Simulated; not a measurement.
# YHg: trial inputs

The task: vary one input for YHg at random, run each variation, and where one fails, undo its changes one group at a time.

Program: an electronic-structure code. Level of theory: DFT PBE, scalar-relativistic, plane waves, PAW for the reference; the trials change it, as their inputs show. These are calculated values, not measurements.

7 further runs of the same task are left out: 1 for a broken database entry, 1 that didn't finish, 5 set aside as unsound or not needed.

### Step 1. Starting point

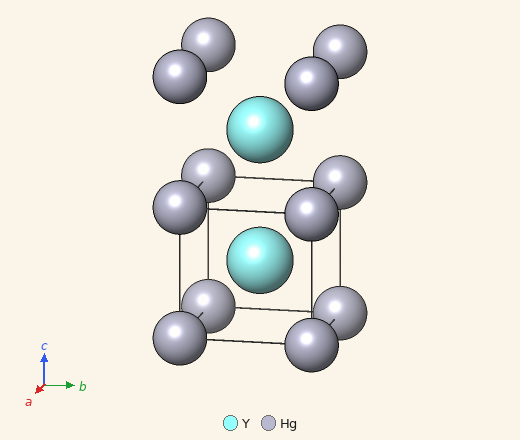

The starting structure, seen slightly off an axis (yttrium teal, mercury light grey). 1×1×2 cells are drawn. Atoms on the faces are drawn again on the opposite ones.

As a file:

```
CELL_PARAMETERS angstrom
3.68200 0.00000 0.00000
0.00000 3.68200 0.00000
0.00000 0.00000 3.68200
ATOMIC_POSITIONS crystal
Y 0.50000 0.50000 0.50000
Hg 0.00000 0.00000 0.00000
```

Source of the structure: the Crystallography Open Database. It is taken as it stands there.

### Step 2. The reference run

The input, input.yaml:

```yaml
crystal:
  lattice:
    - [3.682, 0.0, 0.0]
    - [0.0, 3.682, 0.0]
    - [0.0, 0.0, 3.682]
  atoms:
    - { symbol: "Y", position: [0.5, 0.5, 0.5] }
    - { symbol: Hg, position: [0.0, 0.0, 0.0] }
basis:
  ecutwfc: 420
kpoints:
  mp_grid: { grid: [4, 4, 4] }
hamiltonian:
  xc: pbe
scf:
  occupations: { method: gaussian, width: 0.1 }
output:
  forces: true
  stress: true
  eigenvalues: true
```

On the command line:

```
$ dft run input.yaml --threads 1 --pin off --max-ram 1331MiB --backend cpu --events-out ev --progress --plain --runs-dir out
```

What it wrote (excerpt; [...] marks lines left out):

```text
Warning: RAYON_NUM_THREADS=1 ignored (pool sized by the plan → 1); use --threads N
[...]
Pseudopotentials: kind: paw
Pseudopotential: Y, paw, valence charge 11, recommended cutoff 420 eV (normal), Y.paw
Pseudopotential: Hg, paw, valence charge 20, recommended cutoff 420 eV (normal), Hg.paw
Functional definition: PBE
[...]
Crystal: 2 atoms, lattice volume = 49.917 Å³
Basis set: ecut = 420 eV, 949 PW (Γ), exchange–correlation on 50×50×50 points (8 copies of the dense FFT grid, shifted against one another)
Bands: 20, of which v1, the nominal top of the filled ones, is band 16 counted from 1 (15 counted from 0)
Symmetry: 48 space group operations
Space group: Pm-3m (ITA 221), of the structure as read, at distance tolerance 3.7e-5 Å
k-points: 10 of 64
[...]
SCF iter   1: F=—  HF=-17663.077659 eV  |F-HF|=—  |Δ(HF+E_count)|=         —  Δρ=1.49e-3  dr2=1.82e-3  ethr=1.77e-3  ⟨swp⟩=5.3  Hψ=802  notcnv=0
[...]
SCF iter   6: F=-17663.078232 eV  HF=-17663.078232 eV  |F-HF|=2.51e-10  |Δ(HF+E_count)|=   2.12e-8  Δρ=1.05e-6  dr2=3.60e-10  ethr=1.35e-10  ⟨swp⟩=2.3  Hψ=715  notcnv=0
[...]
SCF converged after 6 iterations
Free energy (F): -17663.078232 eV
[...]
E sigma→0 (E₀):  -17663.070955 eV
Entropy (-TS):   -0.014553 eV (-7.277 meV/atom)
Fermi energy:    13.830816 eV
[...]
--- Forces (eV/Å), atoms counted from 1 ---
  atom   1  Y      0.00000000    -0.00000000    -0.00000000
  atom   2  Hg    -0.00000000     0.00000000     0.00000000
[...]
--- Stress (GPa, compression-positive) ---
        2.198643       0.000000       0.000000
        0.000000       2.198643       0.000000
        0.000000       0.000000       2.198643
  P = ⅓ Tr σ = 2.1986 GPa (21.986 kbar)
--- Band table (eV; the first three rows and the last of 10) ---
  k-point 0: bands = ["-101.5532", "-49.9601", "-49.9601", "-49.9601", "-29.1866", "-9.0816", "-9.0816", "-9.0816", "5.9442", "6.1265", "6.1265", "6.7099", "6.7099", "6.7099", "14.2064", "14.2064", "17.7593", "17.7593", "17.7593", "18.3628"]
[...]
```

It took 1.9 s on 1 thread of an x86-64 CPU, shared host; peak memory 0.3 GiB.

Result: -8831.5355 eV/atom at zero smearing, pressure 2.20 GPa and no gap on the mesh.

Settings here are deliberately varied, not converged. Energies are extrapolated to zero smearing. Many trials also carry a cap on SCF cycles, which stays when other changes are undone.

### Step 3. Trial 1

input.yaml: that of step 2 with these lines changed.

```diff
@@ -9,9 +9,14 @@
 basis:
-  ecutwfc: 420
+  ecutwfc: 410
+  ecutrho_ratio: 8
 kpoints:
-  mp_grid: { grid: [4, 4, 4] }
+  mp_grid: { grid: [3, 3, 4] }
 hamiltonian:
-  xc: pbe
+  xc: rpbe
 scf:
   occupations: { method: gaussian, width: 0.1 }
+  n_extra_bands: 5
+  mixing: { algorithm: anderson, ndim: 1, beta: 0.01, preconditioner: none }
+  initial_density: { chi_scale: 0, normalization: atom }
+  max_iter: 58
 output:
```

On the command line:

```
$ dft run input.yaml --threads 1 --pin off --max-ram 1331MiB --backend cpu --events-out ev --progress --plain --runs-dir out
```

What it wrote (excerpt; [...] marks lines left out):

```text
Warning: basis.ecutwfc = 410 eV is below the records' recommended 420 eV, and the density's cutoff is lower with it unless basis.ecutrho_ratio is high enough to keep the records' density cutoff: compare with a run at a higher cutoff
Warning: crystal.symmetry: narrowed to the stabiliser of the k-point mesh — unitary ops 48 → 16; excluded 32 operations that carry a point of the 3×3×4 mesh (shift [0, 0, 0]) off the mesh (the run samples exactly the mesh kpoints.mp_grid names, as under crystal.symmetry.detect: false, and [...]
Warning: RAYON_NUM_THREADS=1 ignored (pool sized by the plan → 1); use --threads N
scf.n_extra_bands = 5 over 16 filled bands (N_el = 31.0): the run solves 21 bands
[...]
Pseudopotentials: kind: paw
Pseudopotential: Y, paw, valence charge 11, recommended cutoff 420 eV (normal), Y.paw
Pseudopotential: Hg, paw, valence charge 20, recommended cutoff 420 eV (normal), Hg.paw
Functional definition: RPBE
[...]
Crystal: 2 atoms, lattice volume = 49.917 Å³
Basis set: ecut = 410 eV, 925 PW (Γ), exchange–correlation on 72×72×72 points (8 copies of the dense FFT grid, shifted against one another)
Bands: 21, of which v1, the nominal top of the filled ones, is band 16 counted from 1 (15 counted from 0)
Symmetry: 16 space group operations
k-points: 9 of 36
[...]
SCF iter   1: F=—  HF=-17684.728988 eV  |F-HF|=—  |Δ(HF+E_count)|=         —  Δρ=4.25e-2  dr2=1.25e0  ethr=3.10e-3  ⟨swp⟩=5.1  Hψ=733  notcnv=0
[...]
iteration 31: the SCF's residuals had fallen too slowly under its mixing. It goes on by minimising its free energy, and can end on another state than longer mixing would; under `scf.algorithm: density_mixing` no SCF does so, but by `scf.convergence.dm_fallback`
[...]
SCF iter  37: F=-17684.420257 eV  HF=-17684.420257 eV  |F-HF|=1.85e-9  |Δ(HF+E_count)|=  7.28e-12  Δρ=2.43e-6  dr2=2.81e-9  ethr=9.05e-12  ⟨swp⟩=1.9  Hψ=682  notcnv=0
[...]
SCF converged after 37 iterations
Free energy (F): -17684.420257 eV
[...]
E sigma→0 (E₀):  -17684.412168 eV
Entropy (-TS):   -0.016178 eV (-8.089 meV/atom)
Fermi energy:    13.994514 eV
[...]
--- Forces (eV/Å), atoms counted from 1 ---
  atom   1  Y      0.00000000     0.00000000     0.00000000
  atom   2  Hg     0.00000000    -0.00000000     0.00000000
[...]
--- Stress (GPa, compression-positive) ---
        6.894668       0.000000       0.000000
        0.000000       6.894668       0.000000
        0.000000       0.000000      -0.021294
  P = ⅓ Tr σ = 4.5893 GPa (45.893 kbar)
--- Band table (eV; the first three rows and the last of 9) ---
[... band rows left out ...]
[...]
```

Run time: 10 s. Hardware: 1 thread of an x86-64 CPU, shared host; peak memory 0.33 GiB.

The run converges in 37 SCF iterations on 9 irreducible k-points: pressure 4.59 GPa, no gap on the mesh. It warns that the cutoff lies under the recommended one; that the mesh lowers the symmetry.

### Step 4. Trial 2

input.yaml: that of step 2 with these lines changed.

```diff
@@ -14,6 +14,11 @@
   xc: pbe
+  hubbard:
+    sites: [{ species: Ce, l: d, u_eff: 4.0 }]
+    projectors: ortho-atomic
 scf:
   occupations: { method: gaussian, width: 0.1 }
+  mixing: { algorithm: broyden, preconditioner: local_kerker }
+  max_iter: 74
 output:
-  forces: true
+  forces: false
   stress: true
```

On the command line:

```
$ dft run input.yaml --threads 1 --pin off --max-ram 1331MiB --backend cpu --events-out ev --progress --plain --runs-dir out
```

What it wrote:

```text
Error: inconsistent input (hamiltonian.hubbard.sites[].species, crystal.atoms): hamiltonian.hubbard: Ce is not a species of this cell
```

It took 0.17 s on 1 thread, shared host; peak memory 0.08 GiB.

The program refuses the input.

### Step 5. Trial 2, with the Hubbard term set back

input.yaml: that of step 4 with these lines changed.

```diff
@@ -14,5 +14,2 @@
   xc: pbe
-  hubbard:
-    sites: [{ species: Ce, l: d, u_eff: 4.0 }]
-    projectors: ortho-atomic
 scf:
```

On the command line:

```
$ dft run input.yaml --threads 1 --pin off --max-ram 1331MiB --backend cpu --events-out ev --progress --plain --runs-dir out
```

What it wrote (excerpt; [...] marks lines left out):

```text
[...]
SCF converged after 5 iterations
Stability not checked: this state was not tested for a lower state beside it, because the mixer in use, unlike msr1, does not test its closes by its own steps (another_mixer; see scf.mixing.algorithm and scf.lower_state_search)
Free energy (F): -17663.078234 eV
[...]
E sigma→0 (E₀):  -17663.070958 eV
Entropy (-TS):   -0.014554 eV (-7.277 meV/atom)
Fermi energy:    13.830812 eV
[...]
--- Stress (GPa, compression-positive) ---
        2.199330       0.000000       0.000000
        0.000000       2.199330       0.000000
        0.000000       0.000000       2.199330
  P = ⅓ Tr σ = 2.1993 GPa (21.993 kbar)
--- Band table (eV; the first three rows and the last of 10) ---
  k-point 0: bands = ["-101.5529", "-49.9599", "-49.9599", "-49.9599", "-29.1864", "-9.0815", "-9.0815", "-9.0815", "5.9441", "6.1265", "6.1265", "6.7099", "6.7099", "6.7099", "14.2065", "14.2065", "17.7594", "17.7594", "17.7594", "18.3628"]
[...]
```

It took 1.6 s on 1 thread of an x86-64 CPU, shared host; peak memory 0.3 GiB.

The run converges in 5 SCF iterations on 10 irreducible k-points: the reference's energy to 0.01 meV per atom, pressure 2.20 GPa, no gap on the mesh.

[end of part 1 of 2]
